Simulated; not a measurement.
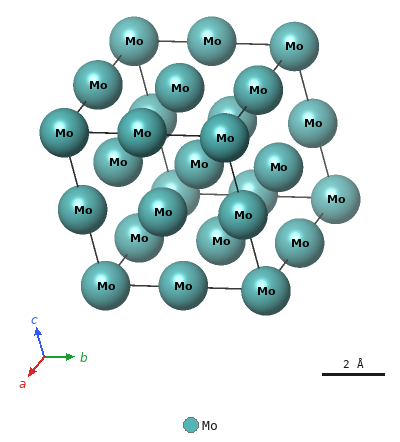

**Figure 1.** The structure as given in the input (spheres-only view of the cell of the calculation, set on other vectors, seen at an oblique angle). An atom can appear more than once, as a periodic image.

## Geometry relaxation of Mo (part 1 of 2)

- system: Mo (P1, 8 atoms in the cell)
- method: DFT LDA, scalar-relativistic, plane waves, PAW, no spin polarisation

The structure derives from an entry of the Crystallography Open Database. It belongs to a series of runs on one base structure; here: all atoms moved at random, sigma 0.05 A a component, cell strained at random, sigma 0.06; relaxed back.

Output:
```
Engine: dft, x86_64-unknown-linux-gnu
Pseudopotentials: kind: paw
Pseudopotential: Mo, paw, valence charge 14, recommended cutoff 420 eV (normal), Mo.paw
Functional definition: SPW92
  exchange = slater_x
  correlation = pw_c
Crystal: 8 atoms, lattice volume = 113.352 Å³
Basis set: ecut = 420 eV, 2201 PW (Γ)
Bands: 68, of which v1, the nominal top of the filled ones, is band 56 counted from 1 (55 counted from 0)
Symmetry: 1 space group operations
Space group: P1 (ITA 1), of the structure as read, at distance tolerance 4.8e-5 Å
k-points: 260 of 512 (time reversal used)
Non-local potential: Mo, projectors of the file, l = 0: 3, l = 1: 2, l = 2: 2, l = 3: 1
PAW form: soft (Blöchl's): semilocal exchange-correlation on the pseudo side does not see the compensation charge
PAW frozen core: Mo, regenerated for the run's functional, and the local potential with it (the file was generated under x = pbe(κ = 0.804, μ = 0.2195149727645171), c = pbe(β = 0.06672455060314922))
PAW one-centre angular grid: Mo, 590 points (default); XC on 64 Gauss nodes
Initial density: superposition of atomic densities (neutral atoms: chi_scale 0, normalization atom), corrected by the library's trained network
Initial wavefunctions: pseudopotential atomic-orbital guess
Functional: x = slater, c = lda
SCF iter   1: F=—  HF=-38739.090807 eV  |F-HF|=—  |Δ(HF+E_count)|=         —  Δρ=9.20e-3  dr2=2.85e-2  ethr=1.77e-3  ⟨swp⟩=4.8  Hψ=58584  notcnv=0
preconditioner: auto → Kerker (q_TF=auto, 2.723 Å⁻¹)  [metal: Δε(μ)=0.001 eV  Ē_g=4.778 eV  σ=0.150 eV  W_gap=0.01  n_scr=42 (ndim 8)  ℏωp=24.2 eV  f_vac=0.000  D(μ)=5.95/eV (n_scr^D=56)]
SCF iter   2: F=—  HF=-38739.087792 eV  |F-HF|=—  |Δ(HF+E_count)|=   3.01e-3  Δρ=5.14e-3  dr2=9.11e-3  ethr=2.54e-5  ⟨swp⟩=1.2  Hψ=20964  notcnv=0
SCF iter   3: F=—  HF=-38739.086151 eV  |F-HF|=—  |Δ(HF+E_count)|=   1.64e-3  Δρ=2.85e-4  dr2=6.45e-5  ethr=8.13e-6  ⟨swp⟩=2.2  Hψ=22450  notcnv=0
SCF iter   4: F=—  HF=-38739.086149 eV  |F-HF|=—  |Δ(HF+E_count)|=   2.19e-6  Δρ=7.93e-5  dr2=7.41e-6  ethr=5.76e-8  ⟨swp⟩=2.3  Hψ=26849  notcnv=0
SCF iter   5: F=—  HF=-38739.086148 eV  |F-HF|=—  |Δ(HF+E_count)|=   1.46e-6  Δρ=1.10e-5  dr2=2.13e-7  ethr=6.62e-9  ⟨swp⟩=2.0  Hψ=23007  notcnv=0
SCF iter   6: F=-38739.086148 eV  HF=-38739.086148 eV  |F-HF|=6.09e-9  |Δ(HF+E_count)|=   5.00e-8  Δρ=2.68e-6  dr2=9.24e-9  ethr=8.93e-11  ⟨swp⟩=7.5  Hψ=61665  notcnv=0
SCF 1 converged in 6 iterations: F = -38739.086148 eV  dr2 = 9.24e-9
  greatest PAW one-centre occupation: 0.999 electrons in one spin orbital (limit 2), on the Mo atom at site 6 (counted from 0), in its partial waves of l = 0
relax step   1: F+E_penalty+E_count = -38739.08614755 eV  Δ(F+E_penalty+E_count) = +0.000e0 eV  max|allowed force component| = 2.105e0 eV/Å  Δτ_max = 0.0000 Å  P = +29.639 GPa  Ω = 113.352 Å³  (6 SCF iters, dr2 threshold 1.00e-7 eV, accepted)
Crystal: 8 atoms, lattice volume = 120.617 Å³
Basis set: ecut = 420 eV, 2355 PW (Γ)
Initial density: handed on by an earlier stage of this run
Initial wavefunctions: those handed on with the density
iter 1 solved again at ethr=9.05e-5 eV; its pass at ethr=3.10e-3 eV (dr2=1.01e-1 eV) is discarded
SCF iter   1: F=—  HF=-38741.116466 eV  |F-HF|=—  |Δ(HF+E_count)|=         —  Δρ=1.04e-2  dr2=1.01e-1  ethr=9.05e-5  ⟨swp⟩=1.1  Hψ=98142  notcnv=0
preconditioner: auto → Kerker (q_TF=auto, 2.695 Å⁻¹)  [metal: Δε(μ)=0.005 eV  Ē_g=4.462 eV  σ=0.150 eV  W_gap=0.02  n_scr=42 (ndim 8)  ℏωp=23.4 eV  f_vac=0.000  D(μ)=5.75/eV (n_scr^D=50)]
SCF iter   2: F=—  HF=-38741.102351 eV  |F-HF|=—  |Δ(HF+E_count)|=   1.41e-2  Δρ=5.82e-3  dr2=3.61e-2  ethr=9.01e-5  ⟨swp⟩=1.0  Hψ=17680  notcnv=0
SCF iter   3: F=—  HF=-38741.093286 eV  |F-HF|=—  |Δ(HF+E_count)|=   9.06e-3  Δρ=6.33e-4  dr2=7.73e-4  ethr=3.22e-5  ⟨swp⟩=2.0  Hψ=23934  notcnv=0
SCF iter   4: F=—  HF=-38741.093104 eV  |F-HF|=—  |Δ(HF+E_count)|=   1.82e-4  Δρ=1.19e-4  dr2=1.37e-5  ethr=6.90e-7  ⟨swp⟩=2.0  Hψ=23987  notcnv=0
iter 5 did not close the SCF: its close was put off for the readings that it lacked (scf_convergence_deferred on its scf_iter line)
SCF iter   5: F=-38741.093100 eV  HF=-38741.093101 eV  |F-HF|=3.26e-7  |Δ(HF+E_count)|=   3.42e-6  Δρ=1.89e-5  dr2=5.62e-7  ethr=1.22e-8  ⟨swp⟩=2.0  Hψ=24021  notcnv=0
SCF iter   6: F=-38741.093101 eV  HF=-38741.093101 eV  |F-HF|=9.11e-9  |Δ(HF+E_count)|=   1.28e-7  Δρ=3.58e-6  dr2=1.58e-8  ethr=5.01e-10  ⟨swp⟩=3.7  Hψ=63114  notcnv=0
SCF 2 converged in 6 iterations: F = -38741.093101 eV  dr2 = 1.58e-8
  greatest PAW one-centre occupation: 0.999 electrons in one spin orbital (limit 2), on the Mo atom at site 2 (counted from 0), in its partial waves of l = 0
relax step   2: F+E_penalty+E_count = -38741.09310062 eV  Δ(F+E_penalty+E_count) = -2.007e0 eV  max|allowed force component| = 5.825e-1 eV/Å  Δτ_max = 0.0448 Å  P = +4.659 GPa  Ω = 120.617 Å³  energy of the carried Pulay correction = -6.268e-4 eV  (6 SCF iters, dr2 threshold 8.00e-7 eV, accepted)
Crystal: 8 atoms, lattice volume = 120.286 Å³
Basis set: ecut = 420 eV, 2343 PW (Γ)
iter 1 solved again at ethr=7.64e-5 eV; its pass at ethr=3.10e-3 eV (dr2=8.56e-2 eV) is discarded
SCF iter   1: F=—  HF=-38742.447759 eV  |F-HF|=—  |Δ(HF+E_count)|=         —  Δρ=1.25e-2  dr2=8.64e-2  ethr=7.64e-5  ⟨swp⟩=1.4  Hψ=96627  notcnv=0
preconditioner: auto → Kerker (q_TF=auto, 2.696 Å⁻¹)  [metal: Δε(μ)=0.004 eV  Ē_g=4.491 eV  σ=0.150 eV  W_gap=0.01  n_scr=42 (ndim 8)  ℏωp=23.5 eV  f_vac=0.000  D(μ)=4.40/eV (n_scr^D=40)]
SCF iter   2: F=—  HF=-38742.433258 eV  |F-HF|=—  |Δ(HF+E_count)|=   1.45e-2  Δρ=7.18e-3  dr2=3.19e-2  ethr=7.64e-5  ⟨swp⟩=1.0  Hψ=17680  notcnv=0
SCF iter   3: F=—  HF=-38742.424880 eV  |F-HF|=—  |Δ(HF+E_count)|=   8.38e-3  Δρ=6.22e-4  dr2=3.11e-4  ethr=2.85e-5  ⟨swp⟩=2.0  Hψ=23262  notcnv=0
SCF iter   4: F=—  HF=-38742.424835 eV  |F-HF|=—  |Δ(HF+E_count)|=   4.43e-5  Δρ=8.53e-5  dr2=7.80e-6  ethr=2.78e-7  ⟨swp⟩=2.0  Hψ=23941  notcnv=0
iter 5 did not close the SCF: its close was put off for the readings that it lacked (scf_convergence_deferred on its scf_iter line)
SCF iter   5: F=-38742.424834 eV  HF=-38742.424834 eV  |F-HF|=1.38e-7  |Δ(HF+E_count)|=   1.33e-6  Δρ=1.54e-5  dr2=2.74e-7  ethr=6.97e-9  ⟨swp⟩=2.0  Hψ=23963  notcnv=0
SCF iter   6: F=-38742.424834 eV  HF=-38742.424834 eV  |F-HF|=2.85e-9  |Δ(HF+E_count)|=   4.57e-8  Δρ=2.61e-6  dr2=6.49e-9  ethr=2.44e-10  ⟨swp⟩=3.9  Hψ=61416  notcnv=0
SCF 3 converged in 6 iterations: F = -38742.424834 eV  dr2 = 6.49e-9
relax step   3: F+E_penalty+E_count = -38742.42483394 eV  Δ(F+E_penalty+E_count) = -1.332e0 eV  max|allowed force component| = 2.600e-1 eV/Å  Δτ_max = 0.0391 Å  P = +1.804 GPa  Ω = 120.286 Å³  energy of the carried Pulay correction = -5.991e-4 eV  (6 SCF iters, dr2 threshold 8.00e-7 eV, accepted)
Crystal: 8 atoms, lattice volume = 120.196 Å³
Basis set: ecut = 420 eV, 2331 PW (Γ)
iter 1 solved again at ethr=4.11e-5 eV; its pass at ethr=3.10e-3 eV (dr2=4.61e-2 eV) is discarded
SCF iter   1: F=—  HF=-38742.921257 eV  |F-HF|=—  |Δ(HF+E_count)|=         —  Δρ=9.59e-3  dr2=4.70e-2  ethr=4.11e-5  ⟨swp⟩=1.6  Hψ=97865  notcnv=0
preconditioner: auto → Kerker (q_TF=auto, 2.696 Å⁻¹)  [metal: Δε(μ)=0.005 eV  Ē_g=4.480 eV  σ=0.150 eV  W_gap=0.02  n_scr=42 (ndim 8)  ℏωp=23.5 eV  f_vac=0.000  D(μ)=4.08/eV (n_scr^D=34)]
SCF iter   2: F=—  HF=-38742.913312 eV  |F-HF|=—  |Δ(HF+E_count)|=   7.95e-3  Δρ=5.54e-3  dr2=1.72e-2  ethr=4.11e-5  ⟨swp⟩=1.0  Hψ=17680  notcnv=0
SCF iter   3: F=—  HF=-38742.908630 eV  |F-HF|=—  |Δ(HF+E_count)|=   4.68e-3  Δρ=4.44e-4  dr2=9.83e-5  ethr=1.53e-5  ⟨swp⟩=2.5  Hψ=27053  notcnv=0
SCF iter   4: F=—  HF=-38742.908627 eV  |F-HF|=—  |Δ(HF+E_count)|=   3.33e-6  Δρ=4.44e-5  dr2=1.46e-6  ethr=8.78e-8  ⟨swp⟩=2.3  Hψ=29391  notcnv=0
iter 5 did not close the SCF: its close was put off for the readings that it lacked (scf_convergence_deferred on its scf_iter line)
SCF iter   5: F=-38742.908627 eV  HF=-38742.908627 eV  |F-HF|=1.49e-8  |Δ(HF+E_count)|=   2.07e-7  Δρ=8.46e-6  dr2=5.60e-8  ethr=1.31e-9  ⟨swp⟩=2.5  Hψ=25758  notcnv=0
SCF iter   6: F=-38742.908627 eV  HF=-38742.908627 eV  |F-HF|=7.42e-10  |Δ(HF+E_count)|=   7.28e-9  Δρ=1.30e-6  dr2=1.65e-9  ethr=5.00e-11  ⟨swp⟩=3.0  Hψ=52126  notcnv=0
SCF 4 converged in 6 iterations: F = -38742.908627 eV  dr2 = 1.65e-9
relax step   4: F+E_penalty+E_count = -38742.90862661 eV  Δ(F+E_penalty+E_count) = -4.838e-1 eV  max|allowed force component| = 1.421e-1 eV/Å  Δτ_max = 0.0188 Å  P = +0.241 GPa  Ω = 120.196 Å³  energy of the carried Pulay correction = -5.915e-4 eV  (6 SCF iters, dr2 threshold 8.00e-7 eV, accepted)
Crystal: 8 atoms, lattice volume = 120.278 Å³
Basis set: ecut = 420 eV, 2333 PW (Γ)
iter 1 solved again at ethr=2.75e-6 eV; its pass at ethr=3.10e-3 eV (dr2=3.08e-3 eV) is discarded
SCF iter   1: F=—  HF=-38742.922924 eV  |F-HF|=—  |Δ(HF+E_count)|=         —  Δρ=2.35e-3  dr2=3.05e-3  ethr=2.75e-6  ⟨swp⟩=2.3  Hψ=91137  notcnv=0
preconditioner: auto → Kerker (q_TF=auto, 2.696 Å⁻¹)  [metal: Δε(μ)=0.019 eV  Ē_g=4.474 eV  σ=0.150 eV  W_gap=0.07  n_scr=42 (ndim 8)  ℏωp=23.5 eV  f_vac=0.000  D(μ)=4.03/eV (n_scr^D=18)]
SCF iter   2: F=—  HF=-38742.922504 eV  |F-HF|=—  |Δ(HF+E_count)|=   4.21e-4  Δρ=1.37e-3  dr2=1.16e-3  ethr=2.72e-6  ⟨swp⟩=1.0  Hψ=17680  notcnv=0
SCF iter   3: F=—  HF=-38742.922269 eV  |F-HF|=—  |Δ(HF+E_count)|=   2.35e-4  Δρ=1.07e-4  dr2=9.95e-6  ethr=1.04e-6  ⟨swp⟩=2.0  Hψ=23579  notcnv=0
SCF iter   4: F=—  HF=-38742.922256 eV  |F-HF|=—  |Δ(HF+E_count)|=   1.22e-5  Δρ=1.28e-5  dr2=2.61e-7  ethr=8.89e-9  ⟨swp⟩=2.0  Hψ=24410  notcnv=0
iter 5 did not close the SCF: its close was put off for the readings that it lacked (scf_convergence_deferred on its scf_iter line)
SCF iter   5: F=-38742.922256 eV  HF=-38742.922256 eV  |F-HF|=4.66e-9  |Δ(HF+E_count)|=   4.08e-8  Δρ=2.95e-6  dr2=9.64e-9  ethr=2.33e-10  ⟨swp⟩=2.0  Hψ=24344  notcnv=0
SCF iter   6: F=-38742.922256 eV  HF=-38742.922256 eV  |F-HF|=1.02e-10  |Δ(HF+E_count)|=   1.54e-9  Δρ=4.67e-7  dr2=2.17e-10  ethr=8.61e-12  ⟨swp⟩=3.1  Hψ=46399  notcnv=0
SCF 5 converged in 6 iterations: F = -38742.922256 eV  dr2 = 2.17e-10
  greatest PAW one-centre occupation: 0.999 electrons in one spin orbital (limit 2), on the Mo atom at site 4 (counted from 0), in its partial waves of l = 0
relax step   5: F+E_penalty+E_count = -38742.92225640 eV  Δ(F+E_penalty+E_count) = -1.363e-2 eV  max|allowed force component| = 3.653e-3 eV/Å  Δτ_max = 0.0110 Å  P = -0.050 GPa  Ω = 120.278 Å³  energy of the carried Pulay correction = -5.985e-4 eV  (6 SCF iters, dr2 threshold 8.00e-7 eV, accepted)
Crystal: 8 atoms, lattice volume = 120.260 Å³
iter 1 solved again at ethr=2.00e-9 eV; its pass at ethr=3.10e-3 eV (dr2=2.24e-6 eV) is discarded
SCF iter   1: F=—  HF=-38742.922274 eV  |F-HF|=—  |Δ(HF+E_count)|=         —  Δρ=6.83e-5  dr2=2.20e-6  ethr=2.00e-9  ⟨swp⟩=3.4  Hψ=84571  notcnv=0
preconditioner: auto → Kerker (q_TF=auto, 2.696 Å⁻¹)  [metal: Δε(μ)=0.013 eV  Ē_g=4.474 eV  σ=0.150 eV  W_gap=0.05  n_scr=42 (ndim 8)  ℏωp=23.5 eV  f_vac=0.000  D(μ)=4.03/eV (n_scr^D=18)]
SCF iter   2: F=—  HF=-38742.922274 eV  |F-HF|=—  |Δ(HF+E_count)|=   2.13e-7  Δρ=3.96e-5  dr2=8.02e-7  ethr=1.97e-9  ⟨swp⟩=1.0  Hψ=17691  notcnv=0
iter 3 did not close the SCF: its close was put off for the readings that it lacked (scf_convergence_deferred on its scf_iter line)
SCF iter   3: F=-38742.922274 eV  HF=-38742.922274 eV  |F-HF|=1.30e-9  |Δ(HF+E_count)|=   1.83e-7  Δρ=2.96e-6  dr2=5.19e-9  ethr=7.16e-10  ⟨swp⟩=2.4  Hψ=29813  notcnv=0
iter 4 did not close the SCF: its close was put off for the readings that it lacked (scf_convergence_deferred on its scf_iter line)
SCF iter   4: F=-38742.922274 eV  HF=-38742.922274 eV  |F-HF|=2.91e-11  |Δ(HF+E_count)|=  5.46e-10  Δρ=2.96e-7  dr2=7.43e-11  ethr=4.63e-12  ⟨swp⟩=2.1  Hψ=24369  notcnv=0
iter 5 did not close the SCF: its close was put off for the readings that it lacked (scf_convergence_deferred on its scf_iter line)
SCF iter   5: F=-38742.922274 eV  HF=-38742.922274 eV  |F-HF|=0.00e0  |Δ(HF+E_count)|=  7.28e-12  Δρ=5.94e-8  dr2=2.93e-12  ethr=1.00e-12  ⟨swp⟩=1.0  Hψ=17674  notcnv=0
iter 6 did not close the SCF: its close was put off for the readings that it lacked (scf_convergence_deferred on its scf_iter line)
SCF iter   6: F=-38742.922274 eV  HF=-38742.922274 eV  |F-HF|=0.00e0  |Δ(HF+E_count)|=  7.28e-12  Δρ=1.21e-8  dr2=1.61e-13  ethr=1.00e-12  ⟨swp⟩=1.0  Hψ=17674  notcnv=0
SCF iter   7: F=-38742.922274 eV  HF=-38742.922274 eV  |F-HF|=1.46e-11  |Δ(HF+E_count)|=  1.46e-11  Δρ=2.30e-9  dr2=4.73e-15  ethr=1.00e-12  ⟨swp⟩=1.0  Hψ=36471  notcnv=0
SCF 6 converged in 7 iterations: F = -38742.922274 eV  dr2 = 4.73e-15
  greatest PAW one-centre occupation: 0.999 electrons in one spin orbital (limit 2), on the Mo atom at site 0 (counted from 0), in its partial waves of l = 0
relax step   6: F+E_penalty+E_count = -38742.92227379 eV  Δ(F+E_penalty+E_count) = -1.739e-5 eV  max|allowed force component| = 1.828e-4 eV/Å  Δτ_max = 0.0003 Å  P = -0.002 GPa  Ω = 120.260 Å³  energy of the carried Pulay correction = -5.969e-4 eV  (7 SCF iters, dr2 threshold 3.39e-8 eV, accepted)
Initial wavefunctions: pseudopotential atomic-orbital guess (no wavefunctions were taken with the density)
iter 1 solved again at ethr=4.88e-8 eV; its pass at ethr=3.10e-3 eV (dr2=5.47e-5 eV) is discarded
SCF iter   1: F=—  HF=-38742.942694 eV  |F-HF|=—  |Δ(HF+E_count)|=         —  Δρ=7.14e-4  dr2=7.53e-5  ethr=4.88e-8  ⟨swp⟩=3.3  Hψ=102328  notcnv=0
preconditioner: auto → Kerker (q_TF=auto, 2.696 Å⁻¹)  [metal: Δε(μ)=0.000 eV  Ē_g=4.474 eV  σ=0.150 eV  W_gap=0.00  n_scr=42 (ndim 8)  ℏωp=23.5 eV  f_vac=0.000  D(μ)=4.03/eV (n_scr^D=18)]
SCF iter   2: F=—  HF=-38742.942771 eV  |F-HF|=—  |Δ(HF+E_count)|=   7.70e-5  Δρ=3.65e-4  dr2=1.80e-5  ethr=4.88e-8  ⟨swp⟩=2.0  Hψ=32231  notcnv=0
SCF iter   3: F=—  HF=-38742.942771 eV  |F-HF|=—  |Δ(HF+E_count)|=   2.23e-7  Δρ=2.01e-5  dr2=1.30e-7  ethr=1.61e-8  ⟨swp⟩=2.3  Hψ=31401  notcnv=0
SCF iter   4: F=—  HF=-38742.942771 eV  |F-HF|=—  |Δ(HF+E_count)|=   5.65e-8  Δρ=1.42e-6  dr2=1.47e-9  ethr=1.16e-10  ⟨swp⟩=2.0  Hψ=24152  notcnv=0
iter 5 did not close the SCF: its close was put off for the readings that it lacked (scf_convergence_deferred on its scf_iter line)
SCF iter   5: F=-38742.942771 eV  HF=-38742.942771 eV  |F-HF|=1.46e-11  |Δ(HF+E_count)|=  2.47e-10  Δρ=2.27e-7  dr2=5.01e-11  ethr=1.31e-12  ⟨swp⟩=3.0  Hψ=36012  notcnv=0
SCF iter   6: F=-38742.942771 eV  HF=-38742.942771 eV  |F-HF|=0.00e0  |Δ(HF+E_count)|=  1.46e-11  Δρ=4.31e-8  dr2=1.54e-12  ethr=1.00e-12  ⟨swp⟩=2.0  Hψ=48649  notcnv=0
SCF 7 converged in 6 iterations: F = -38742.942771 eV  dr2 = 1.54e-12
  greatest PAW one-centre occupation: 0.999 electrons in one spin orbital (limit 2), on the Mo atom at site 3 (counted from 0), in its partial waves of l = 0
relax step   7: F+E_penalty+E_count = -38742.94277129 eV  Δ(F+E_penalty+E_count) = -2.050e-2 eV  max|allowed force component| = 1.829e-4 eV/Å  Δτ_max = 0.0000 Å  P = +0.350 GPa  Ω = 120.260 Å³  stress off target by 8.67e-1 GPa  SCF on the basis re-selected at this cell (its energy is not comparable with the rows above)  (6 SCF iters)
basis re-selected at this cell: Δ(F+E_penalty+E_count) = -2.050e-2 eV, ΔP = +0.352 GPa vs the last step (what re-selecting the basis moved, of the pressure what is left beyond the Pulay correction that the steps carried, after the strain that the cell walked since its last selection, with what the two solves' SCF thresholds leave and, on support functions, any second-order correction that the steps lacked; it is no measure of the basis error at this ecutwfc). This SCF's stress stands 8.67e-1 GPa from its target on what of the cell is left free (relax.cell.stress_tol is 1.00e-1 GPa) and its largest allowed force component is 1.83e-4 eV/Å (relax.f_tol is 1.00e-2 eV/Å): not within both, so this SCF does not close the relaxation
Crystal: 8 atoms, lattice volume = 120.399 Å³
Basis set: ecut = 420 eV, 2347 PW (Γ)
iter 1 solved again at ethr=5.95e-8 eV; its pass at ethr=3.10e-3 eV (dr2=6.66e-5 eV) is discarded
SCF iter   1: F=—  HF=-38742.943510 eV  |F-HF|=—  |Δ(HF+E_count)|=         —  Δρ=3.49e-4  dr2=5.71e-5  ethr=5.95e-8  ⟨swp⟩=3.1  Hψ=82157  notcnv=0
preconditioner: auto → Kerker (q_TF=auto, 2.696 Å⁻¹)  [metal: Δε(μ)=0.035 eV  Ē_g=4.469 eV  σ=0.150 eV  W_gap=0.13  n_scr=42 (ndim 8)  ℏωp=23.4 eV  f_vac=0.000  D(μ)=4.03/eV (n_scr^D=18)]
SCF iter   2: F=—  HF=-38742.943502 eV  |F-HF|=—  |Δ(HF+E_count)|=   8.13e-6  Δρ=2.00e-4  dr2=2.06e-5  ethr=5.10e-8  ⟨swp⟩=1.0  Hψ=17680  notcnv=0
iter 3 did not close the SCF: its close was put off for the readings that it lacked (scf_convergence_deferred on its scf_iter line)
SCF iter   3: F=-38742.943497 eV  HF=-38742.943497 eV  |F-HF|=1.17e-8  |Δ(HF+E_count)|=   4.80e-6  Δρ=1.53e-5  dr2=1.17e-7  ethr=1.84e-8  ⟨swp⟩=2.2  Hψ=24769  notcnv=0
iter 4 did not close the SCF: its close was put off for the readings that it lacked (scf_convergence_deferred on its scf_iter line)
SCF iter   4: F=-38742.943497 eV  HF=-38742.943497 eV  |F-HF|=4.37e-11  |Δ(HF+E_count)|=   1.54e-8  Δρ=1.47e-6  dr2=1.06e-9  ethr=1.04e-10  ⟨swp⟩=2.4  Hψ=28705  notcnv=0
iter 5 did not close the SCF: its close was put off for the readings that it lacked (scf_convergence_deferred on its scf_iter line)
SCF iter   5: F=-38742.943497 eV  HF=-38742.943497 eV  |F-HF|=1.46e-11  |Δ(HF+E_count)|=  2.91e-11  Δρ=2.57e-7  dr2=4.15e-11  ethr=1.00e-12  ⟨swp⟩=1.5  Hψ=19984  notcnv=0
SCF iter   6: F=-38742.943497 eV  HF=-38742.943497 eV  |F-HF|=7.28e-12  |Δ(HF+E_count)|=  7.28e-12  Δρ=3.49e-8  dr2=8.29e-13  ethr=1.00e-12  ⟨swp⟩=1.1  Hψ=36515  notcnv=0
the search or the solves at the SCF's close seem to have found levels that the self-consistency loop had missed (the run counts 3). By its estimate they hold under 1e-12 electrons; where the run keeps them, the occupations were computed again with them
SCF 8 converged in 6 iterations: F = -38742.943497 eV  dr2 = 8.29e-13
  greatest PAW one-centre occupation: 0.999 electrons in one spin orbital (limit 2), on the Mo atom at site 7 (counted from 0), in its partial waves of l = 0
relax step   8: F+E_penalty+E_count = -38742.94349718 eV  Δ(F+E_penalty+E_count) = -7.259e-4 eV  max|allowed force component| = 1.414e-3 eV/Å  Δτ_max = 0.0001 Å  P = +0.009 GPa  Ω = 120.399 Å³  energy of the carried Pulay correction = -1.107e-5 eV  (6 SCF iters, dr2 threshold 8.00e-7 eV, accepted)
iter 1 solved again at ethr=1.48e-8 eV; its pass at ethr=3.10e-3 eV (dr2=1.66e-5 eV) is discarded
SCF iter   1: F=—  HF=-38742.943503 eV  |F-HF|=—  |Δ(HF+E_count)|=         —  Δρ=5.81e-5  dr2=8.37e-8  ethr=1.48e-8  ⟨swp⟩=4.0  Hψ=110409  notcnv=0
SCF iter   2: F=—  HF=-38742.943507 eV  |F-HF|=—  |Δ(HF+E_count)|=   4.55e-6  Δρ=2.95e-5  dr2=2.16e-8  ethr=7.48e-11  ⟨swp⟩=1.8  Hψ=20622  notcnv=0
iter 3 did not close the SCF: its close was put off for the readings that it lacked (scf_convergence_deferred on its scf_iter line)
SCF iter   3: F=-38742.943508 eV  HF=-38742.943508 eV  |F-HF|=7.28e-12  |Δ(HF+E_count)|=   4.22e-7  Δρ=9.34e-8  dr2=7.11e-12  ethr=1.93e-11  ⟨swp⟩=1.0  Hψ=17652  notcnv=0
iter 4 did not close the SCF: its close was put off for the readings that it lacked (scf_convergence_deferred on its scf_iter line)
SCF iter   4: F=-38742.943508 eV  HF=-38742.943508 eV  |F-HF|=7.28e-12  |Δ(HF+E_count)|=  7.28e-12  Δρ=2.82e-8  dr2=5.57e-13  ethr=1.00e-12  ⟨swp⟩=1.0  Hψ=17687  notcnv=0
iter 5 did not close the SCF: its close was put off for the readings that it lacked (scf_convergence_deferred on its scf_iter line)
SCF iter   5: F=-38742.943508 eV  HF=-38742.943508 eV  |F-HF|=7.28e-12  |Δ(HF+E_count)|=    0.00e0  Δρ=4.56e-9  dr2=1.66e-14  ethr=1.00e-12  ⟨swp⟩=1.0  Hψ=17652  notcnv=0
iter 6 did not close the SCF: its close was put off for the readings that it lacked (scf_convergence_deferred on its scf_iter line)
SCF iter   6: F=-38742.943508 eV  HF=-38742.943508 eV  |F-HF|=0.00e0  |Δ(HF+E_count)|=  7.28e-12  Δρ=8.31e-10  dr2=4.48e-16  ethr=1.00e-12  ⟨swp⟩=1.0  Hψ=17652  notcnv=0
SCF iter   7: F=-38742.943508 eV  HF=-38742.943508 eV  |F-HF|=1.46e-11  |Δ(HF+E_count)|=  7.28e-12  Δρ=1.17e-10  dr2=8.46e-18  ethr=1.00e-12  ⟨swp⟩=1.1  Hψ=36506  notcnv=0
SCF 9 converged in 7 iterations: F = -38742.943508 eV  dr2 = 8.46e-18
relax step   9: F+E_penalty+E_count = -38742.94350776 eV  Δ(F+E_penalty+E_count) = -1.058e-5 eV  max|allowed force component| = 1.415e-3 eV/Å  Δτ_max = 0.0000 Å  P = +0.009 GPa  Ω = 120.399 Å³  stress off target by 2.23e-2 GPa  SCF on the basis re-selected at this cell (its energy is not comparable with the rows above)  (7 SCF iters)
```

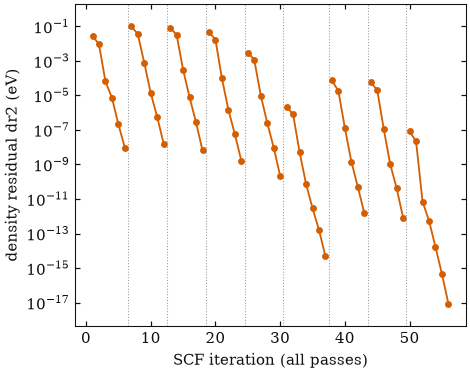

**Figure 2.** Convergence of the self-consistent field: density residual dr2 against the SCF iteration. The dotted lines part the SCF passes of the relaxation: geometry steps, rejected trials and re-solves on a re-selected basis. The 9 passes take 6 to 7 iterations each, 56 in all.

Time and hardware: the LDA cell relaxation behind this (8 atoms in its input) took 7.4 min (wall time) on 2 threads of Intel Xeon 6975P-C (Granite Rapids), with a peak memory of 1.6 GiB. The command was `dft run input.yaml --threads 2 --pin off --max-ram 5120MiB --backend cpu --events-out ev --progress --plain --runs-dir out`. The host was shared, so the time is rough. The program was a development build.
